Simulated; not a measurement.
# TiH+ (singlet): one geometry, many settings

What do other methods and options give for TiH+ (singlet) at this geometry, and how long do they take?

Method: the settings change from run to run; program: unnamed code, Gaussian basis.

9 further runs of the same task are left out: 4 for a known fault of the program, 1 that didn't finish, 4 set aside as unsound or not needed. Runs told in other sessions of the task aren't counted.

**1. The system**

The geometry is a PBE0/def2-TZVP stationary point (not a proven minimum).

2 atoms, charge 1, spin multiplicity 1.

Atoms are counted from 1 here; the program's logs count them from 0.

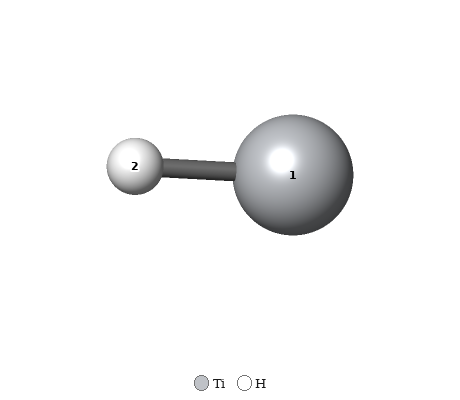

The geometry (titanium light grey, hydrogen white); atoms are numbered from 1 in the order of the file.

**2. CCSD on UHF/def2-SVPD**

in.yaml reads:

```yaml
crystal:
  periodic: [false, false, false]
  atoms:
    - {symbol: Ti, position_ang: [0.000000, 0.000000, 0.000000]}
    - {symbol: H, position_ang: [0.000000, 0.000000, 1.696000]}
basis:
  gaussian: {orbitals: def2-SVPD}
total_charge: 1
magnetization: {spin_polarized: true, initial_magnetization: 0}
correlation: {method: ccsd, electrons: valence, diis_vectors: 1}
```

Run with:

```
> dft run in.yaml --threads 1 --pin off --events-out ev --progress --plain --max-ram 2393MiB
```

What it wrote:

```text
Functional definition: HF
  name "HF"
  cite "Fock, Z. Phys. 61, 126 (1930) doi:10.1007/BF01340294"
  parent pbe
  exchange = exact_x
  correlation = 0
439 factors; integrals over basis functions are off by at most 1.3e-3 eV
mean field evaluation 1: about -23086.4668 eV, gradient 1.4e1 eV
mean field evaluation 2: about -23086.4709 eV, gradient 1.4e1 eV
mean field evaluation 4: about -23089.1362 eV, gradient 2.4e0 eV
mean field evaluation 8: about -23089.3670 eV, gradient 8.8e-2 eV
mean field evaluation 16: about -23089.3672 eV, gradient 4.2e-4 eV
mean field evaluation 32: about -23090.5153 eV, gradient 1.3e0 eV
mean field evaluation 64: about -23091.5773 eV, gradient 5.2e-9 eV
mean field evaluation 96: about -23090.9818 eV, gradient 1.6e0 eV
mean field evaluation 128: about -23090.7900 eV, gradient 2.9e0 eV
mean field evaluation 160: about -23090.3190 eV, gradient 3.5e-4 eV
mean field evaluation 192: about -23091.5380 eV, gradient 3.1e-2 eV
mean field evaluation 224: about -23091.4431 eV, gradient 6.4e-6 eV
mean field evaluation 256: about -23091.5751 eV, gradient 8.5e-2 eV
mean field evaluation 288: about -23091.4440 eV, gradient 5.3e-1 eV
mean field evaluation 320: about -23091.4558 eV, gradient 4.0e-3 eV
mean field evaluation 352: about -23091.5745 eV, gradient 4.1e-1 eV
mean field evaluation 384: about -23089.1231 eV, gradient 1.3e1 eV
mean field evaluation 416: about -23091.5254 eV, gradient 2.6e-1 eV
mean field evaluation 448: about -23091.5685 eV, gradient 2.4e-1 eV
mean field evaluation 480: about -23091.5763 eV, gradient 3.1e-1 eV
mean field evaluation 512: about -23087.3024 eV, gradient 1.4e1 eV
mean field evaluation 544: about -23088.9253 eV, gradient 1.5e0 eV
mean field evaluation 576: about -23091.5146 eV, gradient 1.6e0 eV
mean field evaluation 608: about -23085.6427 eV, gradient 1.5e1 eV
mean field evaluation 640: about -23091.5773 eV, gradient 7.1e-5 eV
mean field evaluation 672: about -23090.0125 eV, gradient 7.7e-1 eV
mean field evaluation 704: about -23089.7939 eV, gradient 2.4e-2 eV
mean field evaluation 736: about -23091.4889 eV, gradient 1.7e-1 eV
mean field evaluation 768: about -23091.5772 eV, gradient 4.5e-2 eV
mean field evaluation 800: about -23091.1597 eV, gradient 1.6e-4 eV
mean field evaluation 832: about -23091.2465 eV, gradient 1.9e-2 eV
mean field evaluation 864: about -23089.8756 eV, gradient 1.4e0 eV
mean field evaluation 896: about -23088.7981 eV, gradient 2.5e0 eV
mean field evaluation 928: about -23089.6015 eV, gradient 4.3e-1 eV
mean field evaluation 960: about -23089.6311 eV, gradient 3.6e-1 eV
mean field evaluation 992: about -23088.6938 eV, gradient 6.6e-1 eV
mean field evaluation 1024: about -23089.2215 eV, gradient 2.6e0 eV
mean field evaluation 1056: about -23088.6216 eV, gradient 1.4e0 eV
mean field evaluation 1088: about -23088.6951 eV, gradient 4.8e-1 eV
mean field evaluation 1120: about -23088.2820 eV, gradient 7.5e-1 eV
mean field evaluation 1152: about -23090.5983 eV, gradient 1.2e1 eV
mean field evaluation 1184: about -23091.5378 eV, gradient 4.6e-2 eV
mean field evaluation 1216: about -23091.4431 eV, gradient 5.8e-3 eV
mean field evaluation 1248: about -23091.1346 eV, gradient 2.1e-2 eV
mean field evaluation 1280: about -23090.3132 eV, gradient 3.7e-1 eV
mean field evaluation 1312: about -23091.2447 eV, gradient 2.4e-1 eV
mean field evaluation 1344: about -23090.8173 eV, gradient 9.9e-1 eV
mean field evaluation 1376: about -23089.7939 eV, gradient 2.9e-3 eV
mean field evaluation 1408: about -23089.0702 eV, gradient 1.1e-2 eV
mean field evaluation 1440: about -23089.1511 eV, gradient 1.0e0 eV
mean field evaluation 1472: about -23089.6638 eV, gradient 2.0e-1 eV
mean field evaluation 1504: about -23089.7774 eV, gradient 1.3e0 eV
mean field evaluation 1536: about -23089.6001 eV, gradient 7.9e-1 eV
mean field evaluation 1568: about -23089.6158 eV, gradient 5.8e-1 eV
mean field evaluation 1600: about -23088.9836 eV, gradient 1.9e-1 eV
mean field evaluation 1632: about -23088.8752 eV, gradient 1.2e-2 eV
mean field evaluation 1664: about -23088.6550 eV, gradient 3.7e0 eV
mean field evaluation 1696: about -23082.9200 eV, gradient 2.5e1 eV
mean field evaluation 1728: about -23090.8768 eV, gradient 1.0e0 eV
mean field evaluation 1760: about -23089.7939 eV, gradient 2.9e-3 eV
mean field evaluation 1792: about -23090.5458 eV, gradient 1.9e0 eV
mean field evaluation 1824: about -23089.6151 eV, gradient 6.4e-1 eV
mean field evaluation 1856: about -23089.6903 eV, gradient 5.0e-1 eV
mean field evaluation 1888: about -23087.7925 eV, gradient 8.4e0 eV
mean field evaluation 1920: about -23088.2217 eV, gradient 2.8e0 eV
mean field evaluation 1952: about -23087.6608 eV, gradient 5.9e-2 eV
mean field evaluation 1984: about -23088.3739 eV, gradient 1.3e1 eV
mean field evaluation 2016: about -23090.3190 eV, gradient 4.3e-4 eV
mean field evaluation 2048: about -23091.0175 eV, gradient 1.3e0 eV
mean field evaluation 2080: about -23089.1418 eV, gradient 3.3e-2 eV
mean field evaluation 2112: about -23091.5380 eV, gradient 4.7e-4 eV
mean field evaluation 2144: about -23091.5350 eV, gradient 1.4e-1 eV
mean field evaluation 2176: about -23091.2465 eV, gradient 1.6e-3 eV
mean field evaluation 2208: about -23088.7322 eV, gradient 1.4e0 eV
mean field evaluation 2240: about -23086.6822 eV, gradient 1.3e1 eV
mean field evaluation 2272: about -23088.0426 eV, gradient 1.2e1 eV
mean field evaluation 2304: about -23084.8759 eV, gradient 1.9e1 eV
mean field evaluation 2336: about -23091.3044 eV, gradient 1.1e-1 eV
mean field evaluation 2368: about -23088.5549 eV, gradient 6.9e-2 eV
mean field -23091.57726454 eV, -848.5998124387 hartree, gradient 6.4e-9 eV, S^2 1.002419; 46 other end points of the search recorded, 0 dependent functions left out
determinant -23091.57726454 eV, -848.5998124387 hartree, with singles and doubles -23097.22692766 eV, -848.8074337286 hartree
determinant -23091.57674697 eV, -848.5997934184 hartree, with singles and doubles -23097.22664222 eV, -848.8074232391 hartree
determinant -23091.53798459 eV, -848.5983689270 hartree, with singles and doubles -23097.20234348 eV, -848.8065302769 hartree
determinant -23091.44314216 eV, -848.5948835320 hartree, with singles and doubles -23097.11288962 eV, -848.8032429080 hartree
determinant -23091.31702704 eV, -848.5902488871 hartree, with singles and doubles -23097.04081367 eV, -848.8005941657 hartree
determinant -23091.24645747 eV, -848.5876555029 hartree, with singles and doubles -23096.99589325 eV, -848.7989433708 hartree
determinant -23091.18395401 eV, -848.5853585431 hartree, with singles and doubles -23096.88386134 eV, -848.7948262740 hartree
determinant -23091.15970516 eV, -848.5844674144 hartree, with singles and doubles -23096.86689526 eV, -848.7942027821 hartree
determinant -23091.13458709 eV, -848.5835443424 hartree, with singles and doubles -23096.77096534 eV, -848.7906774226 hartree
determinant -23090.50579490 eV, -848.5604366554 hartree, with singles and doubles -23096.33628942 eV, -848.7747033772 hartree
determinant -23089.36718373 eV, -848.5185934668 hartree, with singles and doubles -23095.67315803 eV, -848.7503337482 hartree
determinant -23089.14191193 eV, -848.5103148808 hartree, with singles and doubles -23094.84905157 eV, -848.7200483942 hartree
determinant -23089.07022974 eV, -848.5076806089 hartree, with singles and doubles -23094.07778607 eV, -848.6917049098 hartree
determinant -23088.99045277 eV, -848.5047488594 hartree, with singles and doubles -23094.06599816 eV, -848.6912717122 hartree
determinant -23088.87517774 eV, -848.5005125801 hartree, with singles and doubles -23094.04951056 eV, -848.6906658043 hartree
determinant -23088.78596300 eV, -848.4972339991 hartree, with singles and doubles -23093.81866689 eV, -848.6821824558 hartree
determinant -23088.77805537 eV, -848.4969433990 hartree, with singles and doubles -23093.92136438 eV, -848.6859565187 hartree
determinant -23088.76617746 eV, -848.4965068938 hartree, with singles and doubles -23093.92529147 eV, -848.6861008367 hartree
determinant -23088.75849462 eV, -848.4962245548 hartree, with singles and doubles -23093.96130772 eV, -848.6874244094 hartree
determinant -23088.71515916 eV, -848.4946320059 hartree, with singles and doubles -23093.76771530 eV, -848.6803100191 hartree
determinant -23088.56090988 eV, -848.4889634496 hartree, with singles and doubles -23093.74310457 eV, -848.6794055917 hartree
determinant -23091.57726454 eV, -848.5998124387 hartree, with singles and doubles -23097.29609035 eV, -848.8099754108 hartree
determinant -23091.57674697 eV, -848.5997934184 hartree, with singles and doubles -23097.29594107 eV, -848.8099699249 hartree
determinant -23091.53798459 eV, -848.5983689270 hartree, with singles and doubles -23097.26608663 eV, -848.8088727943 hartree
determinant -23091.44314216 eV, -848.5948835320 hartree, with singles and doubles -23097.18798675 eV, -848.8060026768 hartree
determinant -23091.31702704 eV, -848.5902488871 hartree, with singles and doubles -23097.09741479 eV, -848.8026742188 hartree
determinant -23091.24645747 eV, -848.5876555029 hartree, with singles and doubles -23097.05082045 eV, -848.8009619083 hartree
determinant -23091.18395401 eV, -848.5853585431 hartree, with singles and doubles -23096.97335444 eV, -848.7981150850 hartree
determinant -23091.15970516 eV, -848.5844674144 hartree, with singles and doubles -23096.95426836 eV, -848.7974136843 hartree
determinant -23091.13458709 eV, -848.5835443424 hartree, with singles and doubles -23096.85323742 eV, -848.7937008656 hartree
determinant -23090.31895871 eV, -848.5535705524 hartree, with singles and doubles -23096.32413158 eV, -848.7742565849 hartree
determinant -23089.79393539 eV, -848.5342763011 hartree, with singles and doubles -23095.92006455 eV, -848.7594073955 hartree
5 core orbitals not correlated: weight in the atoms' cores, before any rotation towards them, 1.000 or more for the frozen orbitals, at most 0.000 for the correlated occupied ones
reference -23091.57726454 eV, -848.5998124387 hartree; 6, 6 occupied and 31, 31 virtual orbitals, 439 factors
second order -4.77403382 eV of doubles, -0.00000000 eV of singles
cycle   1  -5.71882560 eV  change    2.1e-7 eV  update   6.1e-6
WARN: the results are in doubt because among natural orbitals full CI differs from the method by +1.327 eV
Total energy: -23097.29609014 eV, -848.8099754032 hartree
In doubt: among natural orbitals full CI differs from the method by +1.327 eV
```

Wall time 25 s (1 thread of Intel Xeon 6975P-C, shared host).

From the report: ⟨S²⟩ of the determinant 1.002 (pure singlet: 0.00); correlation -5.7188 eV; T1 0.024; largest double amplitude 0.17. The determinant of CCSD (⟨S²⟩ 1.00) is far from a pure spin state, so its energy mixes those of several spin states; that is harmless only where they are near-degenerate. The program marks this result as in doubt; its last lines say why.

**3. HF/6-31G***

in.yaml reads:

```yaml
crystal:
  periodic: [false, false, false]
  atoms:
    - {symbol: Ti, position_ang: [0.000000, 0.000000, 0.000000]}
    - {symbol: H, position_ang: [0.000000, 0.000000, 1.696000]}
basis:
  gaussian: {orbitals: "6-31G*"}
total_charge: 1
magnetization: {spin_polarized: true, initial_magnetization: 0}
hamiltonian: {xc: hf}
output: {orbitals: {seedname: orbitals}}
```

Launched as before.

What it wrote:

```text
Functional definition: HF
  name "HF"
  cite "Fock, Z. Phys. 61, 126 (1930) doi:10.1007/BF01340294"
  parent pbe
  exchange = exact_x
  correlation = 0
400 factors; integrals over basis functions are off by at most 5.2e-4 eV
mean field evaluation 1: about -23087.1597 eV, gradient 1.6e1 eV
mean field evaluation 2: about -23087.1671 eV, gradient 1.6e1 eV
mean field evaluation 4: about -23090.3220 eV, gradient 3.2e0 eV
mean field evaluation 8: about -23090.6551 eV, gradient 1.3e-1 eV
mean field evaluation 16: about -23090.6554 eV, gradient 6.8e-4 eV
mean field evaluation 32: about -23091.6102 eV, gradient 1.5e0 eV
mean field evaluation 64: about -23092.7099 eV, gradient 8.3e-6 eV
mean field evaluation 96: about -23090.4418 eV, gradient 2.9e0 eV
mean field evaluation 128: about -23092.6843 eV, gradient 3.6e-1 eV
mean field evaluation 160: about -23092.6703 eV, gradient 1.4e-1 eV
mean field evaluation 192: about -23092.6189 eV, gradient 3.2e-1 eV
mean field evaluation 224: about -23092.4980 eV, gradient 3.6e-1 eV
mean field evaluation 256: about -23092.5213 eV, gradient 5.5e-1 eV
mean field evaluation 288: about -23092.6781 eV, gradient 1.1e-1 eV
mean field evaluation 320: about -23092.7020 eV, gradient 1.0e-1 eV
mean field evaluation 352: about -23092.7065 eV, gradient 4.2e-2 eV
mean field evaluation 384: about -23092.6246 eV, gradient 1.8e-1 eV
mean field evaluation 416: about -23092.6978 eV, gradient 3.9e-1 eV
mean field evaluation 448: about -23092.6356 eV, gradient 4.4e-1 eV
mean field evaluation 480: about -23092.3923 eV, gradient 8.9e-1 eV
mean field evaluation 512: about -23085.8310 eV, gradient 1.5e1 eV
mean field evaluation 544: about -23083.7826 eV, gradient 1.5e1 eV
mean field evaluation 576: about -23092.7078 eV, gradient 6.6e-1 eV
mean field evaluation 608: about -23092.0360 eV, gradient 3.0e0 eV
mean field evaluation 640: about -23092.6369 eV, gradient 6.7e-1 eV
mean field evaluation 672: about -23092.1792 eV, gradient 5.8e0 eV
mean field -23092.70992529 eV, -848.6414369535 hartree, gradient 8.3e-6 eV, S^2 1.002476; 14 other end points of the search recorded, 0 dependent functions left out
reference -23092.70992529 eV, -848.6414369535 hartree; 11, 11 occupied and 27, 27 virtual orbitals, 400 factors
Total energy: -23092.70992529 eV, -848.6414369535 hartree
```

Run time: 1.9 s. Hardware: 1 thread of Intel Xeon 6975P-C, shared host.

From the report: ⟨S²⟩ of the determinant 1.002 (pure singlet: 0.00). The determinant of HF (⟨S²⟩ 1.00) is far from a pure spin state, so its energy mixes those of several spin states; that is harmless only where they are near-degenerate.

(Continued in part 2 of 2.)
